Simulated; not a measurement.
# GaAs+ (doublet): PBE, r2SCAN, PBE0, B3LYP, wB97M-V, B2PLYP, RPA-PBE over vertical gaps between states, cc-pVTZ

Aim: run GaAs+ (doublet) with these functionals over vertical gaps between states, and hold them against the top wave-function level at the same points.

Program: an electronic-structure code, Gaussian basis. Level of theory: cc-pVTZ, all electrons in the functionals, frozen cores in the correlation of double hybrids and RPA. These are calculated values, not measurements.

To be run: PBE, r2SCAN, PBE0, B3LYP, wB97M-V, B2PLYP, RPA-PBE, at charge 1, doublet; charge 1, quartet.

12 further runs of the same task are left out: 2 for a known fault of the program, 4 that didn't finish, 6 set aside as unsound or not needed. Runs told in other sessions of the task aren't counted.

**1. The system**

The geometry is a PBE0/def2-TZVP stationary point (not a proven minimum). No spin-orbit coupling is included. The filled d shell of Ga, As may be among the frozen orbitals whatever the setting's name suggests.

2 atoms, charge 1, spin multiplicity 2.

Atoms are counted from 1 here; the program's logs count them from 0.

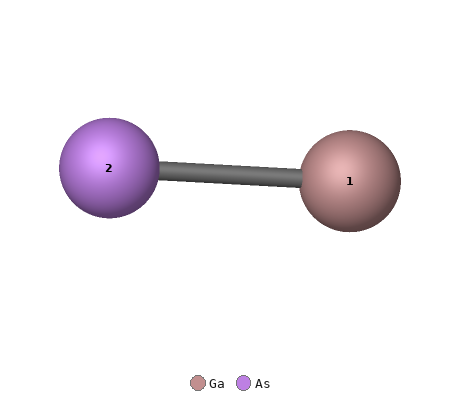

The structure; gallium pink, arsenic purple; atoms are numbered from 1 in the order of the file.

As a file:

```
atom   x (Å)   y (Å)   z (Å)
 Ga1  0.0000  0.0000  0.0000
 As2  0.0000  0.0000  2.5851
```

No dispersion term is added; wB97M-V holds VV10 nonlocal correlation. B3LYP takes the VWN-RPA correlation.

The geometry shown and the zero of energy belong to the point charge 1, doublet. The yardstick, UCCSD(T), and other wave-function levels (R restricted, U unrestricted, valence and pair active spaces) come from earlier runs.

**2. PBE, charge 1, doublet**

in.yaml

```yaml
crystal:
  periodic: [false, false, false]
  atoms:
    - {symbol: Ga, position_ang: [0.000000, 0.000000, 0.000000]}
    - {symbol: As, position_ang: [0.000000, 0.000000, 2.585100]}
basis:
  gaussian: {orbitals: cc-pVTZ}
total_charge: 1
magnetization: {spin_polarized: true, initial_magnetization: 1}
hamiltonian: {xc: {name: PBE}}
output: {orbitals: {seedname: orbitals}}
```

Command:

```bash
dft run in.yaml --threads 1 --pin off --events-out ev --progress --plain --max-ram 2393MiB
```

Output:

```text
Functional definition: PBE
  name "PBE"
  cite "Perdew, Burke & Ernzerhof, Phys. Rev. Lett. 77, 3865 (1996) doi:10.1103/PhysRevLett.77.3865"
  parent pbe
  parameter kappa = 0.804
  parameter beta = 0.06672455060314922
  exchange = pbe_x(kappa = kappa, mu = beta*pi^2/3)
  correlation = pbe_c(beta = beta)
734 factors; their error is unknown
mean field evaluation 1: about -113186.3395 eV, gradient 3.0e1 eV
mean field evaluation 2: about -113115.1992 eV, gradient 8.5e1 eV
mean field evaluation 4: about -113193.5694 eV, gradient 9.0e0 eV
mean field evaluation 8: about -113194.0610 eV, gradient 5.1e0 eV
mean field evaluation 16: about -113195.3306 eV, gradient 2.1e0 eV
mean field evaluation 32: about -113195.3774 eV, gradient 1.0e0 eV
mean field evaluation 64: about -113194.3016 eV, gradient 4.9e-1 eV
mean field evaluation 96: about -113194.4631 eV, gradient 1.2e0 eV
mean field evaluation 128: about -113194.3448 eV, gradient 4.5e-1 eV
mean field -113195.37533131 eV, -4159.8533168446 hartree, gradient 7.9e-6 eV, S^2 1.758818; 10 other end points of the search recorded, 0 dependent functions left out
reference -113195.37536645 eV, -4159.8533181357 hartree; 32, 31 occupied and 54, 55 virtual orbitals, 734 factors
Total energy: -113195.37536645 eV, -4159.8533181357 hartree
```

Run time: 31 s. Hardware: 1 thread of Arm Neoverse V1, shared host.

From the report: ⟨S²⟩ of the determinant 1.759 (pure doublet: 0.75). The determinant of PBE (⟨S²⟩ 1.76) is far from a pure spin state, so its energy mixes those of several spin states; that is harmless only where they are near-degenerate.

**3. PBE, charge 1, quartet**

in.yaml, as its differences from that of step 2:

```diff
@@ -8,3 +8,3 @@
 total_charge: 1
-magnetization: {spin_polarized: true, initial_magnetization: 1}
+magnetization: {spin_polarized: true, initial_magnetization: 3}
 hamiltonian: {xc: {name: PBE}}
```

Launched as before.

Output:

```text
Functional definition: PBE
  name "PBE"
  cite "Perdew, Burke & Ernzerhof, Phys. Rev. Lett. 77, 3865 (1996) doi:10.1103/PhysRevLett.77.3865"
  parent pbe
  parameter kappa = 0.804
  parameter beta = 0.06672455060314922
  exchange = pbe_x(kappa = kappa, mu = beta*pi^2/3)
  correlation = pbe_c(beta = beta)
734 factors; their error is unknown
mean field evaluation 1: about -113192.7971 eV, gradient 2.0e1 eV
mean field evaluation 2: about -113169.0974 eV, gradient 5.1e1 eV
mean field evaluation 4: about -113195.6934 eV, gradient 4.1e0 eV
mean field evaluation 8: about -113195.8335 eV, gradient 6.5e-2 eV
mean field -113195.83353085 eV, -4159.8701553671 hartree, gradient 4.9e-5 eV, S^2 3.753167; 0 other end points of the search recorded, 0 dependent functions left out
reference -113195.83356953 eV, -4159.8701567883 hartree; 33, 30 occupied and 53, 56 virtual orbitals, 734 factors
Total energy: -113195.83356953 eV, -4159.8701567883 hartree
```

Run time: 3.3 s. Hardware: 1 thread of Arm Neoverse V1, shared host.

From the report: ⟨S²⟩ of the determinant 3.753 (pure quartet: 3.75).

From charge 1, doublet: -0.458 eV.

**4. r2SCAN, charge 1, doublet**

in.yaml

```yaml
crystal:
  periodic: [false, false, false]
  atoms:
    - {symbol: Ga, position_ang: [0.000000, 0.000000, 0.000000]}
    - {symbol: As, position_ang: [0.000000, 0.000000, 2.585100]}
basis:
  gaussian: {orbitals: cc-pVTZ}
total_charge: 1
magnetization: {spin_polarized: true, initial_magnetization: 1}
hamiltonian: {xc: {name: r2SCAN}}
output: {forces: true}
```

The command is unchanged.

Output:

```text
Functional definition: r2SCAN
  name "r2SCAN"
  cite "Furness, Kaplan, Ning, Perdew & Sun, J. Phys. Chem. Lett. 11, 8208 (2020) doi:10.1021/acs.jpclett.0c02405"
  cite "Furness, Kaplan, Ning, Perdew & Sun, J. Phys. Chem. Lett. 11, 9248 (2020) doi:10.1021/acs.jpclett.0c03077"
  parent r2scan
  parameter k0 = 0.174
  parameter k1 = 0.065
  parameter a1 = 4.9479
  exchange = r2scan_x(k0 = k0, k1 = k1, a1 = a1)
  correlation = r2scan_c
734 factors; their error is unknown
mean field evaluation 1: about -113203.1725 eV, gradient 2.8e1 eV
mean field evaluation 2: about -113141.1125 eV, gradient 7.8e1 eV
mean field evaluation 4: about -113209.2712 eV, gradient 1.1e1 eV
mean field evaluation 8: about -113210.2064 eV, gradient 4.8e0 eV
mean field evaluation 16: about -113211.6600 eV, gradient 1.0e0 eV
mean field evaluation 32: about -113211.7274 eV, gradient 2.2e-2 eV
mean field evaluation 64: about -113210.0388 eV, gradient 5.4e0 eV
mean field evaluation 96: about -113211.5084 eV, gradient 4.1e0 eV
mean field evaluation 128: about -113211.6275 eV, gradient 2.6e0 eV
mean field -113211.72745340 eV, -4160.4542462474 hartree, gradient 6.9e-6 eV, S^2 1.775780; 10 other end points of the search recorded, 0 dependent functions left out
the calculation of the forces begins
reference -113211.72746829 eV, -4160.4542467948 hartree; 32, 31 occupied and 54, 55 virtual orbitals, 734 factors
Total energy: -113211.72746829 eV, -4160.4542467948 hartree
Atom 0 at     0.000000     0.000000     0.000000 Å, force    -0.000000    -0.000000     0.088454 eV/Å
Atom 1 at     0.000000     0.000000     2.585100 Å, force    -0.000000    -0.000000    -0.088454 eV/Å
Dipole moment:     0.000000     0.000000    -0.429423 e Å
```

Run time: 86 s. Hardware: 1 thread of Arm Neoverse V1, shared host.

From the report: ⟨S²⟩ of the determinant 1.776 (pure doublet: 0.75). The determinant of r2SCAN (⟨S²⟩ 1.78) is far from a pure spin state, so its energy mixes those of several spin states; that is harmless only where they are near-degenerate.

**5. r2SCAN, charge 1, quartet**

in.yaml, as its differences from that of step 4:

```diff
@@ -8,4 +8,3 @@
 total_charge: 1
-magnetization: {spin_polarized: true, initial_magnetization: 1}
+magnetization: {spin_polarized: true, initial_magnetization: 3}
 hamiltonian: {xc: {name: r2SCAN}}
-output: {forces: true}
```

Same command.

Output:

```text
Functional definition: r2SCAN
  name "r2SCAN"
  cite "Furness, Kaplan, Ning, Perdew & Sun, J. Phys. Chem. Lett. 11, 8208 (2020) doi:10.1021/acs.jpclett.0c02405"
  cite "Furness, Kaplan, Ning, Perdew & Sun, J. Phys. Chem. Lett. 11, 9248 (2020) doi:10.1021/acs.jpclett.0c03077"
  parent r2scan
  parameter k0 = 0.174
  parameter k1 = 0.065
  parameter a1 = 4.9479
  exchange = r2scan_x(k0 = k0, k1 = k1, a1 = a1)
  correlation = r2scan_c
734 factors; their error is unknown
mean field evaluation 1: about -113209.5380 eV, gradient 1.8e1 eV
mean field evaluation 2: about -113192.5484 eV, gradient 4.6e1 eV
mean field evaluation 4: about -113212.0594 eV, gradient 3.0e0 eV
mean field evaluation 8: about -113212.1327 eV, gradient 5.2e-2 eV
mean field evaluation 16: about -113212.1327 eV, gradient 1.8e-5 eV
mean field -113212.13270836 eV, -4160.4691390924 hartree, gradient 1.8e-5 eV, S^2 3.760693; 0 other end points of the search recorded, 0 dependent functions left out
reference -113212.13272358 eV, -4160.4691396519 hartree; 33, 30 occupied and 53, 56 virtual orbitals, 734 factors
Total energy: -113212.13272358 eV, -4160.4691396519 hartree
```

Run time: 8.5 s. Hardware: 1 thread of Arm Neoverse V1, shared host.

From the report: ⟨S²⟩ of the determinant 3.761 (pure quartet: 3.75).

From charge 1, doublet: -0.405 eV.

**6. PBE0, charge 1, doublet**

in.yaml, as its differences from that of step 5:

```diff
@@ -8,3 +8,4 @@
 total_charge: 1
-magnetization: {spin_polarized: true, initial_magnetization: 3}
-hamiltonian: {xc: {name: r2SCAN}}
+magnetization: {spin_polarized: true, initial_magnetization: 1}
+hamiltonian: {xc: {name: PBE0}}
+output: {forces: true, orbitals: {seedname: orbitals}}
```

Same command.

Output:

```text
Functional definition: PBE0
  name "PBE0"
  cite "Adamo & Barone, J. Chem. Phys. 110, 6158 (1999) doi:10.1063/1.478522"
  cite "Perdew, Burke & Ernzerhof, Phys. Rev. Lett. 77, 3865 (1996) doi:10.1103/PhysRevLett.77.3865"
  parent pbe
  parameter a = 0.25
  parameter kappa = 0.804
  parameter beta = 0.06672455060314922
  exchange = (1 - a)*pbe_x(kappa = kappa, mu = beta*pi^2/3) + a*exact_x
  correlation = pbe_c(beta = beta)
577 factors; integrals over basis functions are off by at most 8.1e-4 eV
mean field evaluation 1: about -113191.7764 eV, gradient 2.3e1 eV
mean field evaluation 2: about -113151.8936 eV, gradient 6.3e1 eV
mean field evaluation 4: about -113196.7319 eV, gradient 4.3e0 eV
mean field evaluation 8: about -113196.9299 eV, gradient 5.9e-2 eV
mean field evaluation 16: about -113198.0173 eV, gradient 8.5e-1 eV
mean field evaluation 32: about -113198.1828 eV, gradient 2.5e-2 eV
mean field evaluation 64: about -113198.1016 eV, gradient 5.7e-1 eV
mean field -113198.18280624 eV, -4159.9564896453 hartree, gradient 1.6e-5 eV, S^2 1.768722; 5 other end points of the search recorded, 0 dependent functions left out
the calculation of the forces begins
reference -113198.18283278 eV, -4159.9564906204 hartree; 32, 31 occupied and 54, 55 virtual orbitals, 577 factors
Total energy: -113198.18283278 eV, -4159.9564906204 hartree
Atom 0 at     0.000000     0.000000     0.000000 Å, force    -0.000000     0.000000    -0.014596 eV/Å
Atom 1 at     0.000000     0.000000     2.585100 Å, force    -0.000000    -0.000000     0.014596 eV/Å
Dipole moment:     0.000000     0.000000    -0.455343 e Å
```

Wall time 29 s (1 thread of Arm Neoverse V1, shared host).

From the report: ⟨S²⟩ of the determinant 1.769 (pure doublet: 0.75). The determinant of PBE0 (⟨S²⟩ 1.77) is far from a pure spin state, so its energy mixes those of several spin states; that is harmless only where they are near-degenerate.

**7. PBE0, charge 1, quartet**

in.yaml, as its differences from that of step 6:

```diff
@@ -8,4 +8,4 @@
 total_charge: 1
-magnetization: {spin_polarized: true, initial_magnetization: 1}
+magnetization: {spin_polarized: true, initial_magnetization: 3}
 hamiltonian: {xc: {name: PBE0}}
-output: {forces: true, orbitals: {seedname: orbitals}}
+output: {orbitals: {seedname: orbitals}}
```

Same command.

Output:

```text
Functional definition: PBE0
  name "PBE0"
  cite "Adamo & Barone, J. Chem. Phys. 110, 6158 (1999) doi:10.1063/1.478522"
  cite "Perdew, Burke & Ernzerhof, Phys. Rev. Lett. 77, 3865 (1996) doi:10.1103/PhysRevLett.77.3865"
  parent pbe
  parameter a = 0.25
  parameter kappa = 0.804
  parameter beta = 0.06672455060314922
  exchange = (1 - a)*pbe_x(kappa = kappa, mu = beta*pi^2/3) + a*exact_x
  correlation = pbe_c(beta = beta)
577 factors; integrals over basis functions are off by at most 8.1e-4 eV
mean field evaluation 1: about -113196.5899 eV, gradient 1.5e1 eV
mean field evaluation 2: about -113194.2763 eV, gradient 2.4e1 eV
mean field evaluation 4: about -113198.6229 eV, gradient 1.0e0 eV
mean field evaluation 8: about -113198.6404 eV, gradient 1.9e-2 eV
mean field evaluation 16: about -113198.6404 eV, gradient 2.9e-5 eV
mean field -113198.64038622 eV, -4159.9733053994 hartree, gradient 2.9e-5 eV, S^2 3.757570; 0 other end points of the search recorded, 0 dependent functions left out
reference -113198.64041508 eV, -4159.9733064598 hartree; 33, 30 occupied and 53, 56 virtual orbitals, 577 factors
Total energy: -113198.64041508 eV, -4159.9733064598 hartree
```

Wall time 4.7 s (1 thread of Arm Neoverse V1, shared host).

From the report: ⟨S²⟩ of the determinant 3.758 (pure quartet: 3.75).

From charge 1, doublet: -0.458 eV.

**8. B3LYP, charge 1, doublet**

in.yaml

```yaml
crystal:
  periodic: [false, false, false]
  atoms:
    - {symbol: Ga, position_ang: [0.000000, 0.000000, 0.000000]}
    - {symbol: As, position_ang: [0.000000, 0.000000, 2.585100]}
basis:
  gaussian: {orbitals: cc-pVTZ}
total_charge: 1
magnetization: {spin_polarized: true, initial_magnetization: 1}
hamiltonian: {xc: {name: B3LYP}}
```

The command is unchanged.

Output:

```text
Functional definition: B3LYP
  name "B3LYP"
  cite "Stephens, Devlin, Chabalowski & Frisch, J. Phys. Chem. 98, 11623 (1994) doi:10.1021/j100096a001"
  cite "Becke, Phys. Rev. A 38, 3098 (1988) doi:10.1103/PhysRevA.38.3098"
  cite "Lee, Yang & Parr, Phys. Rev. B 37, 785 (1988) doi:10.1103/PhysRevB.37.785"
  cite "Vosko, Wilk & Nusair, Can. J. Phys. 58, 1200 (1980) doi:10.1139/p80-159"
  parameter a0 = 0.2
  parameter ax = 0.72
  parameter ac = 0.81
  exchange = (1 - a0 - ax)*slater_x + ax*b88_x + a0*exact_x
  correlation = (1 - ac)*vwn_rpa_c + ac*lyp_c
577 factors; integrals over basis functions are off by at most 8.1e-4 eV
mean field evaluation 1: about -113208.2106 eV, gradient 2.5e1 eV
mean field evaluation 2: about -113161.4621 eV, gradient 6.6e1 eV
mean field evaluation 4: about -113213.5074 eV, gradient 6.1e0 eV
mean field evaluation 8: about -113213.8869 eV, gradient 9.5e-2 eV
mean field evaluation 16: about -113214.9443 eV, gradient 2.0e0 eV
mean field evaluation 32: about -113214.9886 eV, gradient 9.4e-1 eV
mean field evaluation 64: about -113214.6576 eV, gradient 1.3e0 eV
mean field -113215.00375405 eV, -4160.5746480756 hartree, gradient 3.1e-6 eV, S^2 1.761687; 5 other end points of the search recorded, 0 dependent functions left out
reference -113215.00394408 eV, -4160.5746550591 hartree; 32, 31 occupied and 54, 55 virtual orbitals, 577 factors
Total energy: -113215.00394408 eV, -4160.5746550591 hartree
```

It took 27 s on 1 thread of Arm Neoverse V1, shared host.

From the report: ⟨S²⟩ of the determinant 1.762 (pure doublet: 0.75). The determinant of B3LYP (⟨S²⟩ 1.76) is far from a pure spin state, so its energy mixes those of several spin states; that is harmless only where they are near-degenerate.

**9. B3LYP, charge 1, quartet**

in.yaml, as its differences from that of step 8:

```diff
@@ -8,3 +8,3 @@
 total_charge: 1
-magnetization: {spin_polarized: true, initial_magnetization: 1}
+magnetization: {spin_polarized: true, initial_magnetization: 3}
 hamiltonian: {xc: {name: B3LYP}}
```

Launched as before.

Output:

```text
Functional definition: B3LYP
  name "B3LYP"
  cite "Stephens, Devlin, Chabalowski & Frisch, J. Phys. Chem. 98, 11623 (1994) doi:10.1021/j100096a001"
  cite "Becke, Phys. Rev. A 38, 3098 (1988) doi:10.1103/PhysRevA.38.3098"
  cite "Lee, Yang & Parr, Phys. Rev. B 37, 785 (1988) doi:10.1103/PhysRevB.37.785"
  cite "Vosko, Wilk & Nusair, Can. J. Phys. 58, 1200 (1980) doi:10.1139/p80-159"
  parameter a0 = 0.2
  parameter ax = 0.72
  parameter ac = 0.81
  exchange = (1 - a0 - ax)*slater_x + ax*b88_x + a0*exact_x
  correlation = (1 - ac)*vwn_rpa_c + ac*lyp_c
577 factors; integrals over basis functions are off by at most 8.1e-4 eV
mean field evaluation 1: about -113213.0805 eV, gradient 1.7e1 eV
mean field evaluation 2: about -113207.3621 eV, gradient 3.1e1 eV
mean field evaluation 4: about -113215.3600 eV, gradient 1.5e0 eV
mean field evaluation 8: about -113215.3871 eV, gradient 6.9e-2 eV
mean field evaluation 16: about -113215.3872 eV, gradient 2.6e-5 eV
mean field -113215.38715861 eV, -4160.5887379334 hartree, gradient 2.6e-5 eV, S^2 3.754749; 0 other end points of the search recorded, 0 dependent functions left out
reference -113215.38735040 eV, -4160.5887449813 hartree; 33, 30 occupied and 53, 56 virtual orbitals, 577 factors
Total energy: -113215.38735040 eV, -4160.5887449813 hartree
```

Wall time 4.6 s (1 thread of Arm Neoverse V1, shared host).

From the report: ⟨S²⟩ of the determinant 3.755 (pure quartet: 3.75).

From charge 1, doublet: -0.383 eV.

**10. wB97M-V, charge 1, doublet**

in.yaml, as its differences from that of step 9:

```diff
@@ -8,3 +8,4 @@
 total_charge: 1
-magnetization: {spin_polarized: true, initial_magnetization: 3}
-hamiltonian: {xc: {name: B3LYP}}
+magnetization: {spin_polarized: true, initial_magnetization: 1}
+hamiltonian: {xc: {name: wB97M-V}}
+output: {forces: true, orbitals: {seedname: orbitals}}
```

Launched as before.

Output:

```text
Functional definition: wB97M-V
  name "wB97M-V"
  cite "Mardirossian & Head-Gordon, J. Chem. Phys. 144, 214110 (2016) doi:10.1063/1.4952647"
  cite "Becke, J. Chem. Phys. 107, 8554 (1997) doi:10.1063/1.475007"
  cite "Vydrov & Van Voorhis, J. Chem. Phys. 133, 244103 (2010) doi:10.1063/1.3521275"
  # Of w^i u^j: cxij and so on, Table III.
  parameter omega = 0.3/bohr
  parameter cx = 0.15
  parameter cx01 = 1.007
  parameter cx10 = 0.259
  parameter css00 = 0.443
  parameter css04 = -1.437
  parameter css10 = -4.535
  parameter css20 = -3.390
  parameter css43 = 4.278
  parameter cos00 = 1.000
  parameter cos10 = 1.358
  parameter cos20 = 2.924
  parameter cos21 = -8.812
  parameter cos60 = -1.390
  parameter cos61 = 9.142
  parameter b = 6.0
  parameter c = 0.01
  gx(w, u) = 1 - cx + cx01*u + cx10*w
  gss(w, u) = css00 + css04*u^4 + css10*w + css20*w^2 + css43*w^4*u^3
  gos(w, u) = cos00 + cos10*w + (cos20 + cos21*u)*w^2 + (cos60 + cos61*u)*w^6
  exchange = spin_sum(e_x_unif_sr(omega)*gx(b97_w, b97_u_x)) + cx*exact_x_sr(omega) + exact_x_lr(omega)
  correlation = spin_sum(e_c_pw_mod_same_spin*gss(b97_w, b97_u_same))
      + integral(e_c_pw_mod_opposite_spin*gos(b97_w_opposite, b97_u_opposite)) + vv10(b, c)
577 factors; integrals over basis functions are off by at most 8.1e-4 eV
142 factors; integrals over basis functions are off by at most 5.7e-5 eV
mean field evaluation 1: about -113202.4852 eV, gradient 1.7e1 eV
mean field evaluation 2: about -113202.8270 eV, gradient 2.0e1 eV
mean field evaluation 4: about -113205.2092 eV, gradient 5.2e-1 eV
mean field evaluation 8: about -113205.2224 eV, gradient 4.1e-2 eV
mean field evaluation 16: about -113205.2225 eV, gradient 8.1e-4 eV
mean field evaluation 32: about -113205.2466 eV, gradient 4.7e-1 eV
mean field evaluation 64: about -113206.2446 eV, gradient 1.5e0 eV
mean field -113206.37562293 eV, -4160.2575701054 hartree, gradient 1.4e-5 eV, S^2 1.768438; 6 other end points of the search recorded, 0 dependent functions left out
the calculation of the forces begins
reference -113206.37565982 eV, -4160.2575714608 hartree; 32, 31 occupied and 54, 55 virtual orbitals, 577 factors
Total energy: -113206.37565982 eV, -4160.2575714608 hartree
Atom 0 at     0.000000     0.000000     0.000000 Å, force    -0.000000    -0.000000    -0.113284 eV/Å
Atom 1 at     0.000000     0.000000     2.585100 Å, force    -0.000000    -0.000000     0.113285 eV/Å
Dipole moment:     0.000000     0.000000    -0.451361 e Å
```

Wall time 1.8 min (1 thread of Arm Neoverse V1, shared host); peak memory 0.35 GiB.

From the report: ⟨S²⟩ of the determinant 1.768 (pure doublet: 0.75). The determinant of wB97M-V (⟨S²⟩ 1.77) is far from a pure spin state, so its energy mixes those of several spin states; that is harmless only where they are near-degenerate.

(Continued in part 2 of 2.)
